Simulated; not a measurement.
Single-point calculation of CH6AsCuSe

- system: CH6AsCuSe (Cu(AsH3)(SeMe))
- method: UKS PBE0-D4/def2-TZVP

The geometry comes from this level: PBE-D4/def2-SVP.

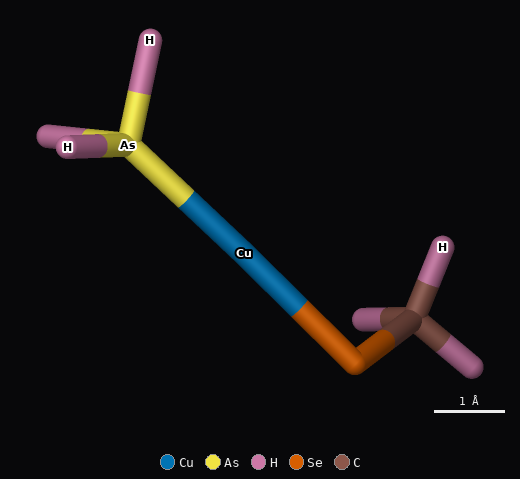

Figure 1. The structure as given in the input (stick view, seen at a tilt). Sticks mark near contacts. Bond lengths as drawn: As–Cu 2.28 Å, As–H 1.53 Å, Cu–Se 2.26 Å, C–H 1.11 Å and C–Se 1.99 Å.

The input:
```yaml
crystal:
  periodic: [false, false, false]
  atoms:
    - {symbol: Cu, position_ang: [0.290072, -0.794973, 0.147734]}
    - {symbol: As, position_ang: [0.308025, -0.811913, 2.432353]}
    - {symbol: H, position_ang: [1.088714, 0.233299, 3.231479]}
    - {symbol: H, position_ang: [0.850423, -2.030570, 3.176827]}
    - {symbol: H, position_ang: [-0.987223, -0.689148, 3.237918]}
    - {symbol: Se, position_ang: [0.288836, -0.861702, -2.106579]}
    - {symbol: C, position_ang: [-0.367710, 0.980992, -2.461077]}
    - {symbol: H, position_ang: [-1.381258, 1.134641, -2.045801]}
    - {symbol: H, position_ang: [-0.412983, 1.097817, -3.561149]}
    - {symbol: H, position_ang: [0.323085, 1.741557, -2.051704]}
basis:
  gaussian: {orbitals: def2-TZVP, initial_orbitals: start.molden}
magnetization: {spin_polarized: true, initial_magnetization: 0}
hamiltonian: {xc: pbe0, dispersion: d4}
scf: {omitted_lower_state_checks: [starts]}
output: {orbitals: {seedname: orbitals}}
```

Machine: 4 threads of Arm Neoverse V2, 23 GiB of memory available, shared host.

Launched with:
```bash
dft run in.yaml --threads 4 --pin off --events-out ev --progress --plain --max-ram 4787MiB
```

What the program printed:
```
Functional definition: PBE0
  name "PBE0"
  cite "Adamo & Barone, J. Chem. Phys. 110, 6158 (1999) doi:10.1063/1.478522"
  cite "Perdew, Burke & Ernzerhof, Phys. Rev. Lett. 77, 3865 (1996) doi:10.1103/PhysRevLett.77.3865"
  parent pbe
  parameter a = 0.25
  parameter kappa = 0.804
  parameter beta = 0.06672455060314922
  exchange = (1 - a)*pbe_x(kappa = kappa, mu = beta*pi^2/3) + a*exact_x
  correlation = pbe_c(beta = beta)
these checks for a lower state are left out or cut short: starts
1627 factors; integrals over basis functions are off by at most 1.1e-3 eV
mean field evaluation 1: about -171942.9387 eV, gradient 1.3e2 eV
mean field evaluation 2: about -171944.8609 eV, gradient 4.1e0 eV
mean field evaluation 4: about -171945.1247 eV, gradient 4.1e-1 eV
mean field evaluation 8: about -171945.1258 eV, gradient 2.5e-5 eV
mean field -171945.12579780 eV, -6318.8668244768 hartree, gradient 2.5e-5 eV, S^2 0.000000; 0 other end points of the search recorded, 0 dependent functions left out
reference -171945.12583634 eV, -6318.8668258931 hartree; 54, 54 occupied and 154, 154 virtual orbitals, 1627 factors
Total energy: -171945.32766721 eV, -6318.8742430407 hartree
Checks for a lower state left out: starts
```

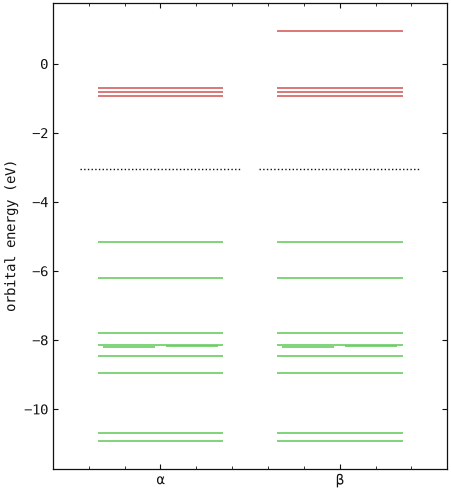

Figure 2. Orbital energies near the frontier for α and β spins; the dotted line parts filled from empty levels, and levels within 0.02 eV of each other stand side by side. α: highest filled −5.18 eV, lowest empty −0.95 eV, 4.23 eV apart; β: highest filled −5.18 eV, lowest empty −0.95 eV, 4.23 eV apart.

Results in brief:

```tsv
quantity	value
outcome	converged
total energy	−171945.3277 eV
mean-field energy	−171945.1258 eV
dispersion energy	−0.2018 eV
SCF solution under orbital rotations	stable
HOMO	−5.18 eV
LUMO	−0.95 eV
wall time	8 s (CPU time 30 s)
peak memory	0.84 GiB
```
